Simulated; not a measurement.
# The self-interstitial Si_i (8-fold void) in SiO2 (P3_221) at charge 0

How does the lattice of SiO2 (P3_221) respond to Si_i (8-fold void) at charge 0, and which states lie at the filling edge? The model is a cell of 72 host atoms with 1 Si put in.

Program: an electronic-structure code. Level of theory: plane-wave PAW DFT, PBEsol; relaxation and single points of a defect supercell. Results are calculated unless marked as measured.

### Step 1. Starting point

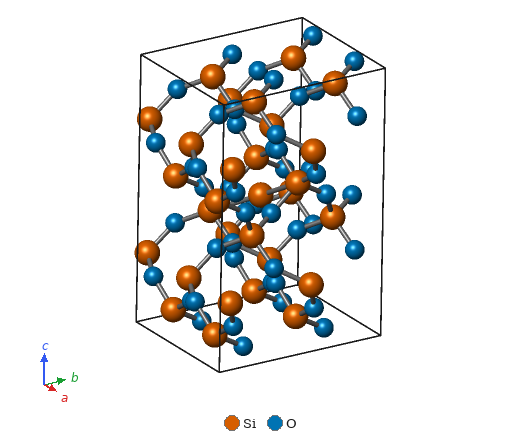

The cell as given, slightly off an axis (silicon orange, oxygen blue). Some periodic images of atoms are drawn too.

The cell holds 73 atoms: 25 Si and 48 O. Cell: a = 9.896 Å, b = 9.896 Å, c = 10.882 Å, α = 90.0°, β = 90.0°, γ = 120.0°. It derives from SiO2 (space group P3_221). Nearest the centre at fractional (1.000, 0.174, 0.417): Si73 at 0.00 Å, O53 at 2.28 Å, O4 at 2.28 Å, O59 at 2.28 Å, O7 at 2.28 Å, O15 at 2.39 Å, O45 at 2.39 Å, Si11 at 2.48 Å.

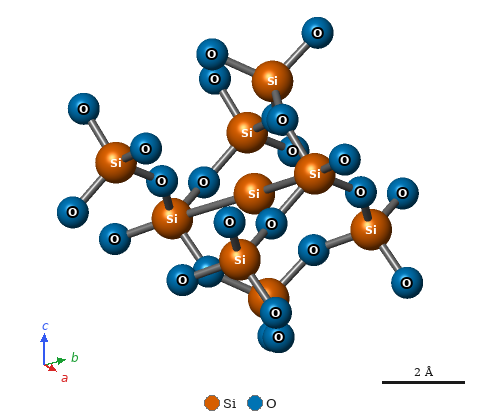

The atoms within 5 Å of the centre.

Known beforehand: the electronic dielectric constant, (2.49, 2.49, 2.52), and the static one, (4.63, 4.63, 4.85), from a response run on this crystal (DFPT, PBEsol) at that run's own cell.

The cell's shortest repeat is 9.9 Å.

### Step 2. Geometry, PBEsol

Random displacements of about 0.05 Å break the site symmetry at the start, so that the relaxation can reach a distorted minimum if there is one. Forces are taken at one point at (¼, ¼, ¼).

Input file q0.relax/input.yaml:

```yaml
crystal:
  lattice:
    - [9.89647401, 0.0, 0.0]
    - [-4.94823701, 8.5705979, 0.0]
    - [0.0, 0.0, 10.88248217]
  atoms:
    - { symbol: Si, position: [0.0, 0.23513139, 0.16666667] }
    - { symbol: Si, position: [0.26486861, 0.26486861, 0.0] }
    - { symbol: Si, position: [0.23513139, 0.0, 0.33333333] }
    - { symbol: O, position: [0.07267881, 0.36643258, 0.27399048] }
    - { symbol: O, position: [0.29375378, 0.42732119, 0.44065715] }
    - { symbol: O, position: [0.13356742, 0.20624622, 0.10732382] }
    - { symbol: O, position: [0.20624622, 0.13356742, 0.39267618] }
    - { symbol: O, position: [0.42732119, 0.29375378, 0.05934285] }
    - { symbol: O, position: [0.36643258, 0.07267881, 0.22600952] }
    - { symbol: Si, position: [0.0, 0.23513139, 0.66666667] }
    - { symbol: Si, position: [0.26486861, 0.26486861, 0.5] }
    - { symbol: Si, position: [0.23513139, 0.0, 0.83333333] }
    - { symbol: O, position: [0.07267881, 0.36643258, 0.77399048] }
    - { symbol: O, position: [0.29375378, 0.42732119, 0.94065715] }
    - { symbol: O, position: [0.13356742, 0.20624622, 0.60732382] }
    - { symbol: O, position: [0.20624622, 0.13356742, 0.89267618] }
    - { symbol: O, position: [0.42732119, 0.29375378, 0.55934285] }
    - { symbol: O, position: [0.36643258, 0.07267881, 0.72600952] }
    - { symbol: Si, position: [0.0, 0.73513139, 0.16666667] }
    - { symbol: Si, position: [0.26486861, 0.76486861, 0.0] }
    - { symbol: Si, position: [0.23513139, 0.5, 0.33333333] }
    - { symbol: O, position: [0.07267881, 0.86643258, 0.27399048] }
    - { symbol: O, position: [0.29375378, 0.92732119, 0.44065715] }
    - { symbol: O, position: [0.13356742, 0.70624622, 0.10732382] }
    - { symbol: O, position: [0.20624622, 0.63356742, 0.39267618] }
    - { symbol: O, position: [0.42732119, 0.79375378, 0.05934285] }
    - { symbol: O, position: [0.36643258, 0.57267881, 0.22600952] }
    - { symbol: Si, position: [0.0, 0.73513139, 0.66666667] }
    - { symbol: Si, position: [0.26486861, 0.76486861, 0.5] }
    - { symbol: Si, position: [0.23513139, 0.5, 0.83333333] }
    - { symbol: O, position: [0.07267881, 0.86643258, 0.77399048] }
    - { symbol: O, position: [0.29375378, 0.92732119, 0.94065715] }
    - { symbol: O, position: [0.13356742, 0.70624622, 0.60732382] }
    - { symbol: O, position: [0.20624622, 0.63356742, 0.89267618] }
    - { symbol: O, position: [0.42732119, 0.79375378, 0.55934285] }
    - { symbol: O, position: [0.36643258, 0.57267881, 0.72600952] }
    - { symbol: Si, position: [0.5, 0.23513139, 0.16666667] }
    - { symbol: Si, position: [0.76486861, 0.26486861, 0.0] }
    - { symbol: Si, position: [0.73513139, 0.0, 0.33333333] }
    - { symbol: O, position: [0.57267881, 0.36643258, 0.27399048] }
    - { symbol: O, position: [0.79375378, 0.42732119, 0.44065715] }
    - { symbol: O, position: [0.63356742, 0.20624622, 0.10732382] }
    - { symbol: O, position: [0.70624622, 0.13356742, 0.39267618] }
    - { symbol: O, position: [0.92732119, 0.29375378, 0.05934285] }
    - { symbol: O, position: [0.86643258, 0.07267881, 0.22600952] }
    - { symbol: Si, position: [0.5, 0.23513139, 0.66666667] }
    - { symbol: Si, position: [0.76486861, 0.26486861, 0.5] }
    - { symbol: Si, position: [0.73513139, 0.0, 0.83333333] }
    - { symbol: O, position: [0.57267881, 0.36643258, 0.77399048] }
    - { symbol: O, position: [0.79375378, 0.42732119, 0.94065715] }
    - { symbol: O, position: [0.63356742, 0.20624622, 0.60732382] }
    - { symbol: O, position: [0.70624622, 0.13356742, 0.89267618] }
    - { symbol: O, position: [0.92732119, 0.29375378, 0.55934285] }
    - { symbol: O, position: [0.86643258, 0.07267881, 0.72600952] }
    - { symbol: Si, position: [0.5, 0.73513139, 0.16666667] }
    - { symbol: Si, position: [0.76486861, 0.76486861, 0.0] }
    - { symbol: Si, position: [0.73513139, 0.5, 0.33333333] }
    - { symbol: O, position: [0.57267881, 0.86643258, 0.27399048] }
    - { symbol: O, position: [0.79375378, 0.92732119, 0.44065715] }
    - { symbol: O, position: [0.63356742, 0.70624622, 0.10732382] }
    - { symbol: O, position: [0.70624622, 0.63356742, 0.39267618] }
    - { symbol: O, position: [0.92732119, 0.79375378, 0.05934285] }
    - { symbol: O, position: [0.86643258, 0.57267881, 0.22600952] }
    - { symbol: Si, position: [0.5, 0.73513139, 0.66666667] }
    - { symbol: Si, position: [0.76486861, 0.76486861, 0.5] }
    - { symbol: Si, position: [0.73513139, 0.5, 0.83333333] }
    - { symbol: O, position: [0.57267881, 0.86643258, 0.77399048] }
    - { symbol: O, position: [0.79375378, 0.92732119, 0.94065715] }
    - { symbol: O, position: [0.63356742, 0.70624622, 0.60732382] }
    - { symbol: O, position: [0.70624622, 0.63356742, 0.89267618] }
    - { symbol: O, position: [0.92732119, 0.79375378, 0.55934285] }
    - { symbol: O, position: [0.86643258, 0.57267881, 0.72600952] }
    - { symbol: Si, position: [1.0, 0.173757, 0.416667] }
  host:
    repeats: [2, 2, 2]
    atoms:
      - { symbol: Si, position: [0.0, 0.47026278, 0.33333333] }
      - { symbol: Si, position: [0.52973722, 0.52973722, 0.0] }
      # ... 7 more atoms of the perfect host
basis:
  ecutwfc: 420
  xc_grid: 2
hamiltonian:
  xc: pbesol
  pseudopotentials: { kind: paw, paw: { folder: soft_1 }, xc_functional: pbe }
kpoints:
  mp_grid: { grid: [1, 1, 1], shift: [0.25, 0.25, 0.25] }
scf:
  occupations: { method: fixed }
  max_iter: 60
output:
  forces: true
  charged_corrections:
    epsilon: [2.49, 2.49, 2.52]
    static_epsilon: [4.63, 4.63, 4.85]
    defect_position: [1.0, 0.173757, 0.416667]
relax:
  f_tol: 0.02
  max_steps: 80
  random_displacement: { amplitude: 0.05, seed: 2107 }
checkpoint:
  write: "../q0.relax.run"
  compress: false
  write_wavefunctions: true
  write_every: 100000
```

Started as:

```bash
> dft run input.yaml --threads 4 --pin off --max-ram 7536MiB --backend cpu --events-out ev --progress --plain --runs-dir out
```

Numbers of over 12 decimals in the logs are rounded to 6 here.

Log:

```text
[... repeated set-up lines and file paths are left out, and long positions are rounded to six places ...]
Engine: dft, aarch64-unknown-linux-gnu
Pseudopotentials: kind: paw
Pseudopotential: Si, paw, valence charge 4, recommended cutoff 420 eV (normal), soft_1/Si.paw
Pseudopotential: O, paw, valence charge 6, recommended cutoff 420 eV (normal), soft_1/O.paw
Functional definition: PBEsol
  exchange = pbesol_x
  correlation = pbesol_c
Crystal: 73 atoms, lattice volume = 923.038 Å³
Basis set: ecut = 420 eV, 18049 PW (Γ), exchange–correlation on 144×144×150 points (8 copies of the dense FFT grid, shifted against one another)
Bands: 267, of which v1, the nominal top of the filled ones, is band 194 counted from 1 (193 counted from 0)
Symmetry: 1 space group operations
k-points: 1
Non-local potential: Si, projectors of the file, l = 0: 2, l = 1: 2, l = 2: 1
Non-local potential: O, projectors of the file, l = 0: 2, l = 1: 2, l = 2: 1
PAW form: soft (Blöchl's): semilocal exchange-correlation on the pseudo side does not see the compensation charge
PAW frozen core: Si, regenerated for the run's functional, and the local potential with it (the file was generated under x = pbe(κ = 0.804, μ = 0.219515), c = pbe(β = 0.066725))
PAW frozen core: O, regenerated for the run's functional, and the local potential with it (the file was generated under x = pbe(κ = 0.804, μ = 0.219515), c = pbe(β = 0.066725))
PAW one-centre angular grid: Si, 110 points (default); XC on 64 Gauss nodes
PAW one-centre angular grid: O, 110 points (default); XC on 64 Gauss nodes
Initial density: superposition of atomic densities (chi_scale 0.1, normalization cell, long waves kept (reshape's long-wave potential 0.32 eV rms))
Initial wavefunctions: pseudopotential atomic-orbital guess
Functional: x = pbesol(κ = 0.804, μ = 0.123457), c = pbesol(β = 0.046)
SCF iter   1: F=—  HF=-42564.427994 eV  |F-HF|=—  |Δ(HF+E_count)|=         —  Δρ=1.22e-1  dr2=1.28e2  ethr=3.10e-3  ⟨swp⟩=5.0  Hψ=874  notcnv=0  defer=71
preconditioner: auto → Resta (q_TF=auto, 2.361 Å⁻¹)  ε∞=3.2  [insulator: Δε(μ)=1.136 eV  Ē_g=14.000 eV  n_scr=212 (ndim 8)  ℏωp=20.9 eV  f_vac=0.006  ε∞_Penn≈3.2]
SCF iter   2: F=—  HF=-42529.786180 eV  |F-HF|=—  |Δ(HF+E_count)|=    3.46e1  Δρ=4.23e-2  dr2=8.91e0  ethr=3.10e-3  ⟨swp⟩=4.0  Hψ=624  notcnv=0  defer=71
SCF iter   3: F=—  HF=-42528.514556 eV  |F-HF|=—  |Δ(HF+E_count)|=    1.27e0  Δρ=1.97e-2  dr2=2.16e0  ethr=2.30e-3  ⟨swp⟩=3.0  Hψ=207  notcnv=0  defer=71
SCF iter   4: F=—  HF=-42528.418952 eV  |F-HF|=—  |Δ(HF+E_count)|=   9.56e-2  Δρ=3.46e-3  dr2=1.33e-1  ethr=5.56e-4  ⟨swp⟩=3.0  Hψ=423  notcnv=0  defer=71
SCF iter   5: F=—  HF=-42528.459332 eV  |F-HF|=—  |Δ(HF+E_count)|=   4.04e-2  Δρ=2.63e-3  dr2=6.85e-2  ethr=3.44e-5  ⟨swp⟩=3.0  Hψ=398  notcnv=0  defer=71
SCF iter   6: F=—  HF=-42528.462864 eV  |F-HF|=—  |Δ(HF+E_count)|=   3.53e-3  Δρ=8.33e-4  dr2=6.90e-3  ethr=1.76e-5  ⟨swp⟩=3.0  Hψ=335  notcnv=0  defer=71
SCF iter   7: F=—  HF=-42528.468700 eV  |F-HF|=—  |Δ(HF+E_count)|=   5.84e-3  Δρ=4.87e-4  dr2=1.94e-3  ethr=1.78e-6  ⟨swp⟩=2.0  Hψ=413  notcnv=0  defer=71
SCF iter   8: F=—  HF=-42528.469818 eV  |F-HF|=—  |Δ(HF+E_count)|=   1.12e-3  Δρ=1.24e-4  dr2=2.28e-4  ethr=5.00e-7  ⟨swp⟩=2.0  Hψ=396  notcnv=0  defer=71
SCF iter   9: F=—  HF=-42528.470044 eV  |F-HF|=—  |Δ(HF+E_count)|=   2.26e-4  Δρ=6.54e-5  dr2=5.36e-5  ethr=5.87e-8  ⟨swp⟩=3.0  Hψ=350  notcnv=0  defer=71
SCF iter  10: F=-42528.470051 eV  HF=-42528.470047 eV  |F-HF|=3.42e-6  |Δ(HF+E_count)|=   3.29e-6  Δρ=2.02e-5  dr2=3.54e-6  ethr=2.58e-9  ⟨swp⟩=4.0  Hψ=991  notcnv=0
SCF 1 converged in 10 iterations: F = -42528.470051 eV  dr2 = 3.54e-6
  greatest PAW one-centre occupation: 0.871 electrons in one spin orbital (limit 2), on the O atom at site 58 (counted from 0), in its partial waves of l = 0
relax step   1: F+E_penalty+E_count = -42528.47005077 eV  Δ(F+E_penalty+E_count) = +0.000e0 eV  max|allowed force component| = 4.952e0 eV/Å  Δτ_max = 0.0000 Å  (10 SCF iters, dr2 threshold 1.00e-5 eV, accepted)
[... the SCF cycles and remarks between the steps are left out from here to the last step ...]
relax step   2: F+E_penalty+E_count = -42531.22823329 eV  Δ(F+E_penalty+E_count) = -2.758e0 eV  max|allowed force component| = 3.490e0 eV/Å  Δτ_max = 0.0840 Å  (6 SCF iters, dr2 threshold 1.00e-4 eV, accepted)
relax step   3: F+E_penalty+E_count = -42533.92628011 eV  Δ(F+E_penalty+E_count) = -2.698e0 eV  max|allowed force component| = 1.253e0 eV/Å  Δτ_max = 0.2000 Å  (6 SCF iters, dr2 threshold 1.00e-4 eV, accepted)
relax step   4: F+E_penalty+E_count = -42534.59410267 eV  Δ(F+E_penalty+E_count) = -6.678e-1 eV  max|allowed force component| = 1.109e0 eV/Å  Δτ_max = 0.2000 Å  (6 SCF iters, dr2 threshold 1.00e-4 eV, accepted)
relax step   5: F+E_penalty+E_count = -42534.75465937 eV  Δ(F+E_penalty+E_count) = -1.606e-1 eV  max|allowed force component| = 4.057e-1 eV/Å  Δτ_max = 0.0718 Å  (5 SCF iters, dr2 threshold 1.00e-4 eV, accepted)
relax step   6: F+E_penalty+E_count = -42534.81967848 eV  Δ(F+E_penalty+E_count) = -6.502e-2 eV  max|allowed force component| = 3.566e-1 eV/Å  Δτ_max = 0.2000 Å  (7 SCF iters, dr2 threshold 2.20e-5 eV, accepted)
relax step   7: F+E_penalty+E_count = -42534.90951148 eV  Δ(F+E_penalty+E_count) = -8.983e-2 eV  max|allowed force component| = 3.602e-1 eV/Å  Δτ_max = 0.1420 Å  (7 SCF iters, dr2 threshold 1.70e-5 eV, accepted)
relax step   8: F+E_penalty+E_count = -42534.94387528 eV  Δ(F+E_penalty+E_count) = -3.436e-2 eV  max|allowed force component| = 2.037e-1 eV/Å  Δτ_max = 0.0651 Å  (5 SCF iters, dr2 threshold 1.00e-4 eV, accepted)
relax step   9: F+E_penalty+E_count = -42534.95367268 eV  Δ(F+E_penalty+E_count) = -9.797e-3 eV  max|allowed force component| = 9.072e-2 eV/Å  Δτ_max = 0.0369 Å  (6 SCF iters, dr2 threshold 1.33e-5 eV, accepted)
relax step  10: F+E_penalty+E_count = -42534.95694141 eV  Δ(F+E_penalty+E_count) = -3.269e-3 eV  max|allowed force component| = 3.453e-2 eV/Å  Δτ_max = 0.0282 Å  (7 SCF iters, dr2 threshold 1.63e-6 eV, accepted)
SCF iter   1: F=—  HF=-42534.960926 eV  |F-HF|=—  |Δ(HF+E_count)|=         —  Δρ=1.08e-3  dr2=6.57e-3  ethr=1.71e-5  ⟨swp⟩=5.0  Hψ=531  notcnv=0  defer=71
SCF iter   2: F=—  HF=-42534.959285 eV  |F-HF|=—  |Δ(HF+E_count)|=   1.64e-3  Δρ=5.97e-4  dr2=2.03e-3  ethr=1.69e-6  ⟨swp⟩=2.0  Hψ=391  notcnv=0  defer=71
SCF iter   3: F=—  HF=-42534.958896 eV  |F-HF|=—  |Δ(HF+E_count)|=   3.90e-4  Δρ=1.81e-4  dr2=2.11e-4  ethr=5.23e-7  ⟨swp⟩=2.0  Hψ=366  notcnv=0  defer=71
SCF iter   4: F=—  HF=-42534.958845 eV  |F-HF|=—  |Δ(HF+E_count)|=   5.11e-5  Δρ=5.21e-5  dr2=1.25e-5  ethr=5.44e-8  ⟨swp⟩=3.0  Hψ=352  notcnv=0  defer=66
SCF iter   5: F=—  HF=-42534.957837 eV  |F-HF|=—  |Δ(HF+E_count)|=   1.01e-3  Δρ=2.02e-5  dr2=3.14e-6  ethr=3.23e-9  ⟨swp⟩=2.0  Hψ=376  notcnv=0  defer=66
SCF iter   6: F=—  HF=-42534.957836 eV  |F-HF|=—  |Δ(HF+E_count)|=   6.19e-7  Δρ=7.66e-6  dr2=4.21e-7  ethr=8.09e-10  ⟨swp⟩=2.0  Hψ=395  notcnv=0  defer=66
SCF iter   7: F=-42534.957836 eV  HF=-42534.957836 eV  |F-HF|=2.93e-8  |Δ(HF+E_count)|=   2.14e-8  Δρ=2.30e-6  dr2=4.35e-8  ethr=2.58e-11  ⟨swp⟩=5.0  Hψ=990  notcnv=0
SCF 11 converged in 7 iterations: F = -42534.957836 eV  dr2 = 4.35e-8
relax step  11: F+E_penalty+E_count = -42534.95783640 eV  Δ(F+E_penalty+E_count) = -8.950e-4 eV  max|allowed force component| = 1.458e-2 eV/Å  Δτ_max = 0.0114 Å  (7 SCF iters, accepted)
NSCF: frozen V_eff on 1 k-points
the band table was solved once a step of the walk had ended and its energy, with any forces and stress, was formed, with the checks that follow a solve (1466 applications of the Hamiltonian). They found nothing against the state; [...]
SCF converged after 7 iterations
Free energy (F): -42534.957836 eV
Harris-Foulkes:  -42534.957836 eV  (|F-HF|=2.93e-8)
Internal energy: -42534.957836 eV  (E = F + TS)
E sigma→0 (E₀):  -42534.957836 eV
Fermi energy:    5.413274 eV
--- Per-component energies (eV) ---
  E_band       = -1630.786098
  E_kinetic    = 9334.608634
  E_local      = -23278.210740  (includes V_loc(G=0)·N_el)
  E_nonlocal   = 3081.767741
  E_hartree    = 8499.779600
  E_xc         = -4818.430845
  E_vxc        = -5584.925669  (∫ρ·V_xc dr)
  E_paw        = -20029.372366  (= ΣΔE_a)
  E_vpaw       = -2183.626168  (= ΣTr[D̂ρ^β])
  E_aug_tail   = 0.039862  (compensation charges beyond the density's cutoff)
  E_ewald      = -15327.622560
  E_core_change = 2.482837  (= ΣΔE_core)
  E_smearing   = -0.000000  (= −TS)
  E_closure    = -0.000000  (closes the sum)
  Σ components = -42534.957836   (vs F -42534.957836, Δ=0.00e0)
--- Forces (eV/Å), atoms counted from 1 ---
  atom   1  Si     0.00124145     0.00404814     0.00722873
  atom   2  Si    -0.00243956     0.00325428    -0.00081968
  [... 1 atom left out ...]
  atom   4  O     -0.01457563     0.00369735    -0.00035616
  atom   5  O      0.00429380     0.01196318     0.00303287
  [... 1 atom left out ...]
  atom   7  O      0.01386505    -0.01080316    -0.00219722
  [... 3 atoms left out ...]
  atom  11  Si     0.00158637     0.00938510     0.00062840
  [... 3 atoms left out ...]
  atom  15  O      0.01117157     0.00421510     0.00142278
  [... 23 atoms left out ...]
  atom  39  Si    -0.01292475    -0.00357938    -0.00436543
  [... 5 atoms left out ...]
  atom  45  O     -0.00928716    -0.00790645     0.00133471
  [... 7 atoms left out ...]
  atom  53  O      0.00142556     0.01418192    -0.00201862
  [... 5 atoms left out ...]
  atom  59  O     -0.00006681    -0.01217617    -0.00142514
  [... 13 atoms left out ...]
  atom  73  Si     0.00005369     0.00813235     0.00201459
  max |Σ_I F_I| component: 6.15e-5 eV/Å
--- Band table (eV) ---
  k-point 0: bands = ["-16.9404", "-16.7909", "-16.5296", "-16.4081", [... 259 left out ...] "14.0600", "14.1362", "14.1755", "14.2246"]
--- Relaxed structure (11 steps of the walk, 11 accepted, 0 SCFs on fresh bases) ---
  F+E_penalty+E_count = -42534.95783640 eV   max|allowed force component| = 1.458e-2 eV/Å
  atoms:
    - { symbol: Si, position: [-0.010003, 0.232692, 0.154527] }
    - { symbol: Si, position: [0.260590, 0.262950, -0.002029] }
    [... 1 atom left out ...]
    - { symbol: O, position: [0.076331, 0.349223, 0.282393] }
    - { symbol: O, position: [0.332676, 0.440946, 0.427036] }
    [... 1 atom left out ...]
    - { symbol: O, position: [0.225706, 0.128639, 0.393773] }
    [... 3 atoms left out ...]
    - { symbol: Si, position: [0.252203, 0.265207, 0.496274] }
    [... 3 atoms left out ...]
    - { symbol: O, position: [0.164331, 0.236653, 0.637138] }
    [... 23 atoms left out ...]
    - { symbol: Si, position: [0.749268, 0.013457, 0.336901] }
    [... 5 atoms left out ...]
    - { symbol: O, position: [0.836957, 0.073135, 0.196192] }
    [... 7 atoms left out ...]
    - { symbol: O, position: [0.925147, 0.273706, 0.550793] }
    [... 5 atoms left out ...]
    - { symbol: O, position: [0.775429, 0.903232, 0.439207] }
    [... 13 atoms left out ...]
    - { symbol: Si, position: [1.000855, 0.200540, 0.416597] }
```

Wall time 2.2 min (4 threads of Arm Neoverse V1, shared host); peak memory 1.5 GiB; 8.1 min of CPU time.

The steps of the relaxation:

| step | energy less that of the first step (eV) | largest force component (eV/Å) |
| --- | --- | --- |
| 1 | 0.0000 | 4.9516 |
| 2 | -2.7582 | 3.4896 |
| 3 | -5.4562 | 1.2534 |
| 4 | -6.1241 | 1.1093 |
| 5 | -6.2846 | 0.4057 |
| 6 | -6.3496 | 0.3566 |
| 7 | -6.4395 | 0.3602 |
| 8 | -6.4738 | 0.2037 |
| 9 | -6.4836 | 0.0907 |
| 10 | -6.4869 | 0.0345 |
| 11 | -6.4878 | 0.0146 |

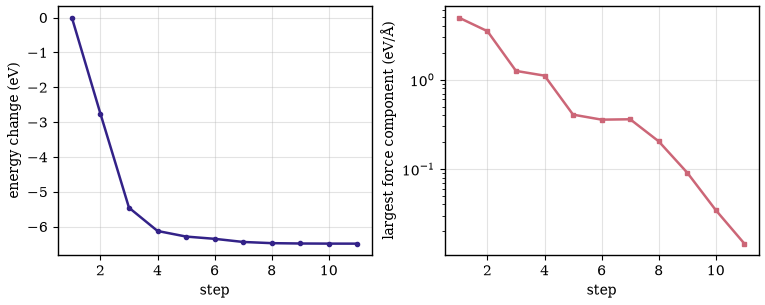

Energy and largest force along the relaxation.

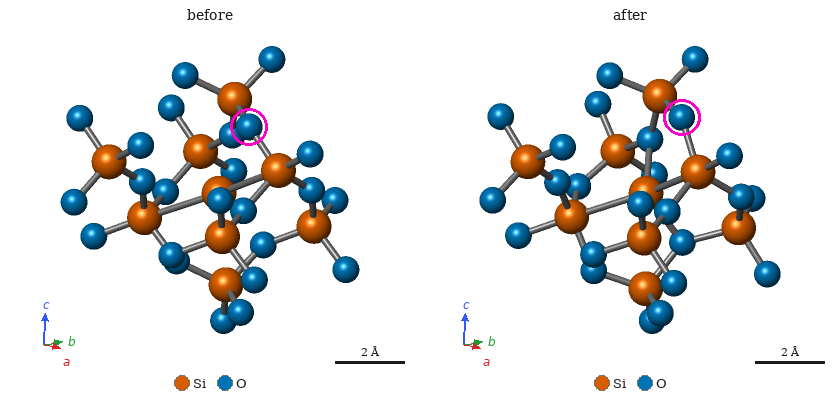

Before and after: the atoms that start within 5 Å of the centre. O15, which moves most, is ringed if it is among them.

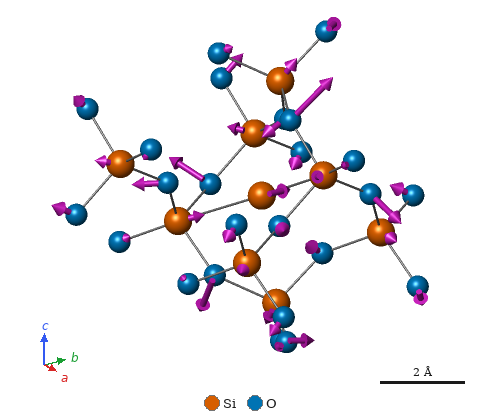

Displacements in the relaxation from the typed sites near the centre, exaggerated, the mean shift taken out; the longest in the cell stands for 0.44 Å.

The atoms that moved most (Å, from the sites as typed, ahead of the random displacement, the mean shift of all atoms taken out):

| atom | dx | dy | dz | length |
| --- | --- | --- | --- | --- |
| O15 | 0.150 | 0.258 | 0.326 | 0.442 |
| O45 | -0.298 | 0.001 | -0.323 | 0.440 |
| O5 | 0.313 | 0.114 | -0.147 | 0.364 |
| O43 | -0.250 | -0.214 | 0.148 | 0.361 |
| Si73 | -0.128 | 0.227 | 0.001 | 0.261 |
| O44 | -0.036 | 0.236 | -0.019 | 0.240 |
| O13 | -0.186 | 0.144 | 0.024 | 0.236 |
| O59 | -0.067 | -0.209 | -0.014 | 0.220 |

The largest force component ends at 0.0146 eV/Å, within the tolerance of 0.02 eV/Å. The energy fell by 6.49 eV, counted from the randomly displaced start.

Neighbours of Si73 at the end:

| atom | distance (Å) |
| --- | --- |
| O4 | 1.938 |
| O53 | 1.939 |
| Si11 | 2.399 |
| Si39 | 2.402 |
| O7 | 2.665 |
| O59 | 2.670 |
| O15 | 2.816 |
| O45 | 2.816 |

(Part 1 of 2 ends here.)

[Logs are printed without paths, hosts, clocks, repeated set-up lines and the standing remarks that a program may print on its own settings, such as how far it seeks lower states.]

[Hosts, paths, dates, database ids (printed as entryN), source tags and the programs' standing remarks are cut or masked in the printed files.]

[A defect's name tells the site on which it was built; relaxed atoms can leave that site.]

[For some hosts the program warned that the k-mesh of the response run may be too coarse for force constants and the static dielectric constant; such warnings are not shown here.]
